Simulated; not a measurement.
## Sb5Se: single-point calculation

The run: single-point calculation of Sb5Se (6 atoms in the cell). Method and program: DFT, revPBE, plane waves, PAW, no spin polarisation.

The structure was made by a generator, so it may or may not be a known phase.

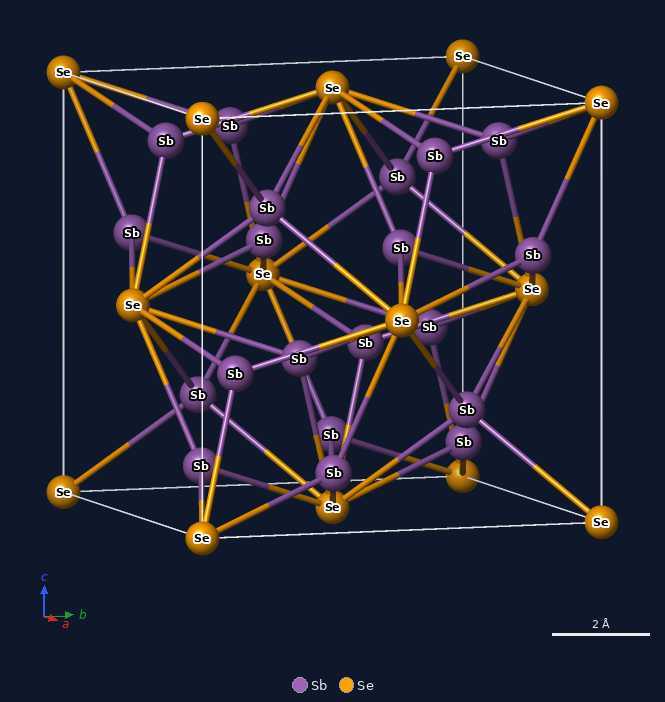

**Figure 1.** The structure (ball-and-stick view of the cell 4 times as large as that of the calculation, set on its symmetry axes, seen slightly off an axis).

### Input
```yaml
crystal:
  lattice:
    - [0.0, 4.3821887564, 4.3821887564]
    - [4.3821887564, 0.0, 4.3821887564]
    - [4.3821887564, 4.3821887564, 0.0]
  atoms:
    - { symbol: Sb, position: [0.75, 0.75, 0.75] }
    - { symbol: Sb, position: [0.3730900849, 0.3730900849, 0.8807297453] }
    - { symbol: Sb, position: [0.3730900849, 0.8807297453, 0.3730900849] }
    - { symbol: Sb, position: [0.3730900849, 0.3730900849, 0.3730900849] }
    - { symbol: Sb, position: [0.8807297453, 0.3730900849, 0.3730900849] }
    - { symbol: Se, position: [0.0, 0.0, 0.0] }
basis:
  ecutwfc: 420
kpoints:
  mp_grid: { grid: [8, 8, 8] }
hamiltonian:
  xc: revpbe
scf:
  occupations: { method: gaussian, width: 0.1 }
output:
  forces: true
  eigenvalues: true
  stress: true
accuracy: low
```

Hardware: 1 thread of Intel Xeon (Sapphire Rapids), 64 GiB of memory available, shared host.

Command:
```bash
dft run input.yaml --threads 1 --pin off --max-ram 2560MiB --backend cpu --events-out ev --progress --plain --runs-dir out
```

### The program's output
```
Engine: dft, x86_64-unknown-linux-gnu
Pseudopotentials: kind: paw
Pseudopotential: Sb, paw, valence charge 15, recommended cutoff 420 eV (normal), Sb.paw
Pseudopotential: Se, paw, valence charge 16, recommended cutoff 420 eV (normal), Se.paw
Functional definition: revPBE
  parameter kappa = 1.245
  parameter beta = 0.06672455060314922
  exchange = pbe_x(kappa = kappa, mu = beta*pi^2/3)
  correlation = pbe_c(beta = beta)
Crystal: 6 atoms, lattice volume = 168.307 Å³
Basis set: ecut = 420 eV, 3287 PW (Γ), exchange–correlation on 90×90×90 points (8 copies of the dense FFT grid, shifted against one another)
Bands: 55, of which v1, the nominal top of the filled ones, is band 46 counted from 1 (45 counted from 0)
Symmetry: 24 space group operations
Space group: F-43m (ITA 216), of the structure as read, at distance tolerance 5.5e-5 Å
k-points: 29 of 512 (time reversal used)
Non-local potential: Sb, projectors of the file, l = 0: 2, l = 1: 2, l = 2: 2, l = 3: 2
Non-local potential: Se, projectors of the file, l = 0: 2, l = 1: 2, l = 2: 3, l = 3: 1
PAW form: soft (Blöchl's): semilocal exchange-correlation on the pseudo side does not see the compensation charge
PAW frozen core: Sb, regenerated for the run's functional, and the local potential with it (the file was generated under x = pbe(κ = 0.804, μ = 0.2195149727645171), c = pbe(β = 0.06672455060314922))
PAW frozen core: Se, regenerated for the run's functional, and the local potential with it (the file was generated under x = pbe(κ = 0.804, μ = 0.2195149727645171), c = pbe(β = 0.06672455060314922))
PAW one-centre angular grid: Sb, 590 points (default); XC on 64 Gauss nodes
PAW one-centre angular grid: Se, 590 points (default); XC on 64 Gauss nodes
Initial density: superposition of atomic densities (neutral atoms: chi_scale 0, normalization atom), corrected by the library's trained network
Initial wavefunctions: pseudopotential atomic-orbital guess
Functional: x = revpbe(κ = 1.245, μ = 0.2195149727645171), c = pbe(β = 0.06672455060314922)
SCF iter   1: F=—  HF=-37923.874110 eV  |F-HF|=—  |Δ(HF+E_count)|=         —  Δρ=2.76e-3  dr2=2.99e-2  ethr=1.77e-3  ⟨swp⟩=10.9  Hψ=6987  notcnv=0
preconditioner: auto → Kerker (q_TF=auto, 2.463 Å⁻¹)  [metal: Δε(μ)=0.034 eV  Ē_g=7.734 eV  σ=0.100 eV  W_gap=0.19  n_scr=50 (ndim 8)  ℏωp=15.9 eV  f_vac=0.000  D(μ)=6.35/eV (n_scr^D=58)]
SCF iter   2: F=—  HF=-37923.868974 eV  |F-HF|=—  |Δ(HF+E_count)|=   5.14e-3  Δρ=1.58e-3  dr2=1.28e-2  ethr=3.29e-5  ⟨swp⟩=2.2  Hψ=2432  notcnv=0
SCF iter   3: F=—  HF=-37923.867583 eV  |F-HF|=—  |Δ(HF+E_count)|=   1.39e-3  Δρ=4.37e-4  dr2=6.74e-4  ethr=1.40e-5  ⟨swp⟩=1.9  Hψ=1642  notcnv=0
SCF iter   4: F=—  HF=-37923.867428 eV  |F-HF|=—  |Δ(HF+E_count)|=   1.55e-4  Δρ=1.23e-4  dr2=3.24e-5  ethr=7.40e-7  ⟨swp⟩=2.0  Hψ=2855  notcnv=0
SCF iter   5: F=—  HF=-37923.867467 eV  |F-HF|=—  |Δ(HF+E_count)|=   3.91e-5  Δρ=6.05e-5  dr2=8.41e-6  ethr=3.56e-8  ⟨swp⟩=2.0  Hψ=2856  notcnv=0
SCF iter   6: F=—  HF=-37923.867469 eV  |F-HF|=—  |Δ(HF+E_count)|=   1.78e-6  Δρ=2.05e-5  dr2=1.28e-6  ethr=9.24e-9  ⟨swp⟩=2.0  Hψ=2852  notcnv=0
SCF iter   7: F=-37923.867469 eV  HF=-37923.867469 eV  |F-HF|=2.36e-8  |Δ(HF+E_count)|=   1.62e-7  Δρ=5.10e-6  dr2=6.21e-8  ethr=1.10e-10  ⟨swp⟩=9.1  Hψ=7459  notcnv=0
SCF 1 converged in 7 iterations: F = -37923.867469 eV  dr2 = 6.21e-8
  greatest PAW one-centre occupation: 1.000 electrons in one spin orbital (limit 2), on the Se atom at site 5 (counted from 0), in its partial waves of l = 2
```

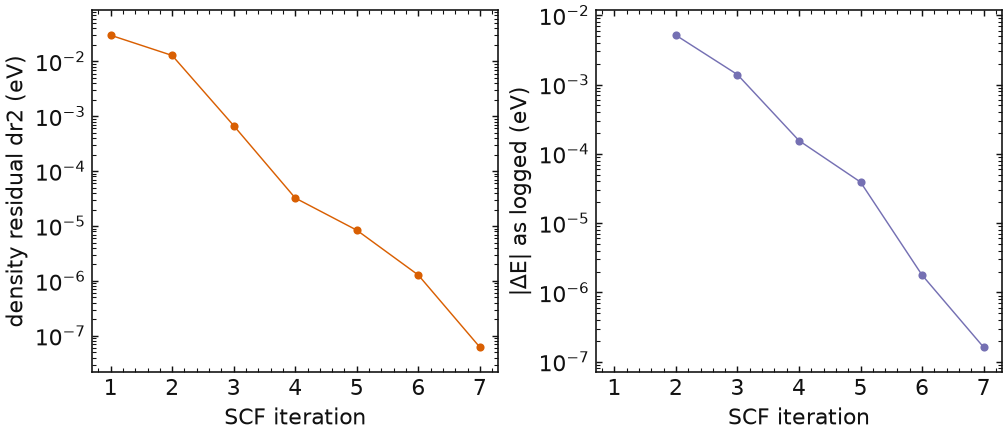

**Figure 2.** Convergence of the self-consistent field: density residual dr2 and size of the energy change against the SCF iteration. The residual falls at every step.

```
SCF converged after 7 iterations
Free energy (F): -37923.867469 eV
Harris-Foulkes:  -37923.867469 eV  (|F-HF|=2.36e-8)
Internal energy: -37923.835422 eV  (E = F + TS)
E sigma→0 (E₀):  -37923.851445 eV
Entropy (-TS):   -0.032047 eV (-5.341 meV/atom)
Fermi energy:    10.232099 eV
--- Per-component energies (eV) ---
  E_band       = -1172.944161
  E_kinetic    = 1145.623535
  E_local      = -9910.887539  (includes V_loc(G=0)·N_el)
  E_nonlocal   = 1209.304752
  E_hartree    = 4600.754779
  E_xc         = -794.490795
  E_vxc        = -575.006064  (∫ρ·V_xc dr)
  E_paw        = -24819.212331  (= ΣΔE_a)
  E_vpaw       = -2243.501428  (= ΣTr[D̂ρ^β])
  E_aug_tail   = -0.000606  (compensation charges beyond the density's cutoff)
  E_ewald      = -9354.695229
  E_core_change = -0.231988  (= ΣΔE_core)
  E_smearing   = -0.032047  (= −TS)
  E_closure    = -0.000000  (closes the sum)
  Σ components = -37923.867469   (vs F -37923.867469, Δ=0.00e0)
--- Forces (eV/Å), atoms counted from 1 ---
  atom   1  Sb     0.00000000     0.00000000     0.00000000
  atom   2  Sb    -0.00261954    -0.00261954     0.00261954
  atom   3  Sb    -0.00261954     0.00261954    -0.00261954
  atom   4  Sb     0.00261954     0.00261954     0.00261954
  atom   5  Sb     0.00261954    -0.00261954    -0.00261954
  atom   6  Se     0.00000000     0.00000000     0.00000000
  max |Σ_I F_I| component: 1.72e-16 eV/Å
--- Stress (GPa, compression-positive) ---
        0.956760      -0.000000       0.000000
       -0.000000       0.956760      -0.000000
        0.000000      -0.000000       0.956760
  P = ⅓ Tr σ = 0.9568 GPa (9.568 kbar)
--- Band table (eV; the first three rows and the last of 29) ---
  k-point 0: bands = ["-37.0115", "-37.0115", "-37.0115", "-37.0114", "-37.0114", "-19.2721", "-19.2358", "-19.2358", "-19.2303", "-19.2303", "-19.2303", "-19.1830", "-19.1830", "-19.1823", "-19.1823", "-19.1823", "-19.1590", "-19.1590", "-19.1590", "-19.1202", "-19.1202", "-19.1202", "-19.1122", "-19.1122", "-19.0846", "-19.0846", "-19.0846", "-19.0407", "-19.0407", "-19.0407", "-2.8331", "-1.0131", "1.8067", "2.3677", "2.3677", "2.3677", "3.8671", "5.6790", "5.6790", "5.6790", "7.7656", "7.7656", "7.9521", "7.9521", "7.9521", "11.2904", "11.2904", "11.2904", "13.8845", "13.8845", "13.8845", "15.1525", "15.9764", "15.9764", "15.9764"]
  k-point 1: bands = ["-37.0115", "-37.0115", "-37.0115", "-37.0114", "-37.0114", "-19.2678", "-19.2337", "-19.2337", "-19.2286", "-19.2254", "-19.2254", "-19.1834", "-19.1834", "-19.1829", "-19.1825", "-19.1825", "-19.1585", "-19.1572", "-19.1572", "-19.1211", "-19.1211", "-19.1203", "-19.1131", "-19.1131", "-19.0906", "-19.0853", "-19.0853", "-19.0466", "-19.0466", "-19.0407", "-2.7588", "-1.0377", "1.5331", "2.0962", "2.3274", "2.3274", "4.2576", "5.7874", "5.7874", "6.0212", "7.2833", "7.2833", "8.2334", "8.6512", "8.6512", "10.7839", "11.2231", "11.2231", "13.3687", "13.3687", "13.9078", "15.1674", "15.6146", "15.7968", "15.7968"]
  k-point 2: bands = ["-37.0115", "-37.0115", "-37.0115", "-37.0114", "-37.0114", "-19.2582", "-19.2319", "-19.2319", "-19.2214", "-19.2082", "-19.2082", "-19.1841", "-19.1840", "-19.1840", "-19.1826", "-19.1826", "-19.1572", "-19.1524", "-19.1524", "-19.1243", "-19.1243", "-19.1203", "-19.1151", "-19.1151", "-19.1074", "-19.0890", "-19.0890", "-19.0614", "-19.0614", "-19.0407", "-2.5439", "-1.1196", "0.8214", "1.9111", "2.2385", "2.2385", "4.7708", "5.9248", "5.9248", "7.0372", "7.1735", "7.1735", "8.8759", "9.4952", "9.4952", "9.8836", "10.8666", "10.8666", "12.6416", "12.6416", "13.6875", "13.9658", "15.4380", "15.4380", "16.1722"]
  k-point 28: bands = ["-37.0115", "-37.0115", "-37.0115", "-37.0114", "-37.0114", "-19.2161", "-19.2157", "-19.2147", "-19.2044", "-19.1864", "-19.1862", "-19.1852", "-19.1852", "-19.1825", "-19.1668", "-19.1635", "-19.1517", "-19.1498", "-19.1437", "-19.1419", "-19.1350", "-19.1333", "-19.1270", "-19.1219", "-19.1186", "-19.1169", "-19.0924", "-19.0894", "-19.0813", "-19.0790", "-1.7626", "-0.9866", "-0.6426", "0.6515", "1.9487", "2.4978", "6.0100", "6.0795", "7.8004", "8.0638", "8.5793", "8.6673", "8.7143", "8.7182", "9.3895", "10.1428", "11.0102", "11.0264", "11.7565", "12.0287", "12.2793", "12.3422", "12.9612", "12.9767", "16.2516"]
```

### Key numbers

- outcome: converged
- space group (tolerance 0.01 Å): F-43m (216)
- electrons treated: 91
- free energy: −37923.8675 eV
- Fermi energy: 10.232 eV
- gap on the k-point mesh: none (metallic)
- pressure: 0.96 GPa
- largest force (length of the vector): 0.005 eV/Å
- wall time: 15 s
- peak memory: 0.55 GiB

### Remarks

Settings chosen away from the usual ones: accuracy set to low; hamiltonian.xc set to revpbe (from pbe). These settings are looser than, or depart from, a standard set-up, so the numbers are not reference values for this system. The input asks for low accuracy.
